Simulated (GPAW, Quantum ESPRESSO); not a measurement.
Consider TiS2 (P-3m1).

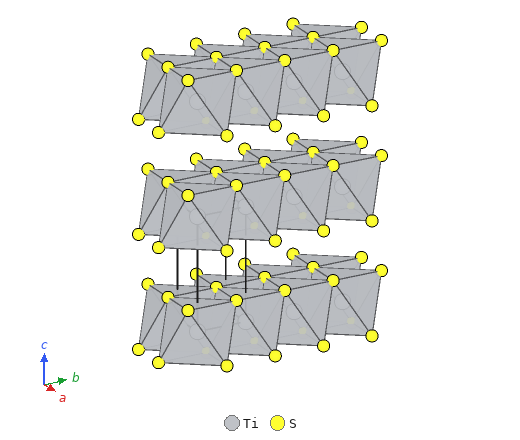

The structure (titanium light grey, sulfur yellow). 1×3×2 cells are drawn. Some periodic images of atoms are drawn too.

```xyz
3
Lattice="3.4120 0.0000 0.0000 -1.7060 2.9549 0.0000 0.0000 0.0000 5.6950" Properties=species:S:1:pos:R:3 pbc="T T T"
Ti    0.0000    0.0000    0.0000
S     1.7060    0.9850    4.2713
S     0.0000    1.9699    1.4238
```

Absorber: atom 1, with 6 S at 2.43 Å (octahedral, site symmetry -3m). Method: Quantum ESPRESSO XSpectra, PBE, excited-electron core hole (neutral cell), 9-atom cell with 5.9 Å between holes, 6×6×6 k points, dipole transitions, Lorentzian half width 0.3 eV up to 4 eV, rising linearly to 2.5 eV at 25 eV.

The database entry behind the starting cell is an old determination (1949), so it need not match the best structure at ambient conditions.

Question: What does the Ti L₃ edge look like?

Main maxima up to 30 eV above the zero (height): 0.3 eV (6.65), 1.1 eV (4.15), 2.4 eV (5.38) and 9.4 eV (0.59). At an L edge the dipole rule selects empty d (and weakly s) states on the absorber, and the strong line at the onset measures the empty part of its d band. 2p–3d multiplets, which reshape such L edges, aren't in a one-electron spectrum. The total-energy difference is 456.71 eV. Two terms are added: -1.50 eV, since the hole is spin-paired here and a spin-polarised one costs that much less in the free atom (computed apart); −2.13 eV, a third of the tabulated L₂–L₃ splitting, since the scalar-relativistic hole is their mean. The photon energy is then 453.08 eV. The tabulated edge of the element is 453.8 eV. The functional leaves an error of a few eV in such absolute values.

The Ti L₃ spectrum (energy from the energy zero of the input (xe0, at the border of filled and empty states); intensity scaled to a mean of 1 over the first 20 eV; the points at xe0, where the cut of filled states can leave a spike, are interpolated; polarised curves are means over the symmetry-equivalent atoms):

| E (eV) | isotropic | ε ⊥ c | ε ∥ c |
| --- | --- | --- | --- |
| -2.0 | 0.20 | 0.20 | 0.21 |
| -0.5 | 1.39 | 1.34 | 1.49 |
| 1.0 | 4.10 | 4.68 | 2.92 |
| 2.5 | 4.98 | 4.59 | 5.75 |
| 4.0 | 0.58 | 0.57 | 0.60 |
| 5.5 | 0.22 | 0.22 | 0.22 |
| 7.0 | 0.33 | 0.35 | 0.30 |
| 8.5 | 0.53 | 0.56 | 0.49 |
| 10.0 | 0.55 | 0.55 | 0.56 |
| 11.5 | 0.49 | 0.48 | 0.50 |
| 13.0 | 0.40 | 0.40 | 0.39 |
| 14.5 | 0.34 | 0.34 | 0.34 |
| 16.0 | 0.33 | 0.32 | 0.33 |
| 17.5 | 0.33 | 0.32 | 0.33 |
| 19.0 | 0.34 | 0.34 | 0.35 |
| 20.5 | 0.37 | 0.37 | 0.38 |
| 22.0 | 0.40 | 0.39 | 0.40 |
| 23.5 | 0.40 | 0.41 | 0.40 |
| 25.0 | 0.41 | 0.41 | 0.40 |
| 26.5 | 0.42 | 0.42 | 0.42 |
| 28.0 | 0.43 | 0.43 | 0.43 |
| 29.5 | 0.43 | 0.43 | 0.44 |
| 31.0 | 0.44 | 0.43 | 0.45 |

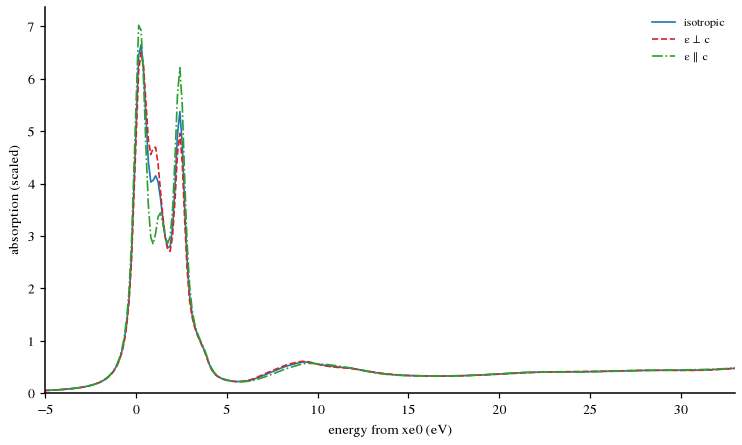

The Ti L₃ edge.

One-electron theory leaves out the 2p–3d multiplets that shape measured L edges of 3d elements, and the L₂ edge isn't added. The unit cell's mesh shows no gap over 0.35 eV. That is right for a metallic compound; for a small-gap or correlated insulator it would be the fault of the functional or of the assumed magnetic order, and the hole would be screened too well. The holes are only 5.9 Å apart, so the shape is probably not converged with cell size; no larger cell was run here. Lifetime broadening is put in by hand, and intensities beyond about 20 eV depend on it and on the partial waves; weight that the partial waves miss at high energy is lost. The structure is a published determination, not relaxed.

Wall times of the underlying runs (PBE, TiS2, cutoff 40 Ry), on shared hosts:

| program | run | atoms | k-mesh | core hole | hardware | wall time |
| --- | --- | --- | --- | --- | --- | --- |
| Quantum ESPRESSO's pw.x | SCF | 3 | 9×9×5 | – | 4 MPI ranks of Intel Xeon Platinum 8375C at 2.90GHz (Ice Lake) | 6.5 s |
| Quantum ESPRESSO's pw.x | SCF | 9 | 5×5×5 | XCH | 4 MPI ranks of Intel Xeon Platinum 8375C at 2.90GHz (Ice Lake) | 51 s |
| Quantum ESPRESSO's xspectra.x | a stored spectrum broadened anew | 9 | 6×6×6 | XCH | 1 thread of Intel Xeon Platinum 8375C at 2.90GHz (Ice Lake) | 19 s |

Each time is that of one step. Some steps read the files of earlier runs, which need not all be listed here.

[Banner, clock and machine lines of the logs are left out without a mark of their own.]

[Logs are printed without paths, hosts, clocks, repeated set-up lines and the standing remarks that a program may print on its own settings, such as how far it seeks lower states.]

[Hosts, paths, dates, database ids (printed as entryN), source tags and the programs' standing remarks are cut or masked in the printed files.]

[Lists of maxima count a maximum above −3 eV only where it reaches 4 % of the highest in the window and stands out from its surroundings by 2 % of it (1.5 % where it reaches 55 %); shoulders and weaker maxima are passed over, and of the rest the first, up to two pre-edge ones and the few strongest are named.]

[This study's Quantum ESPRESSO runs used version 7.5.]
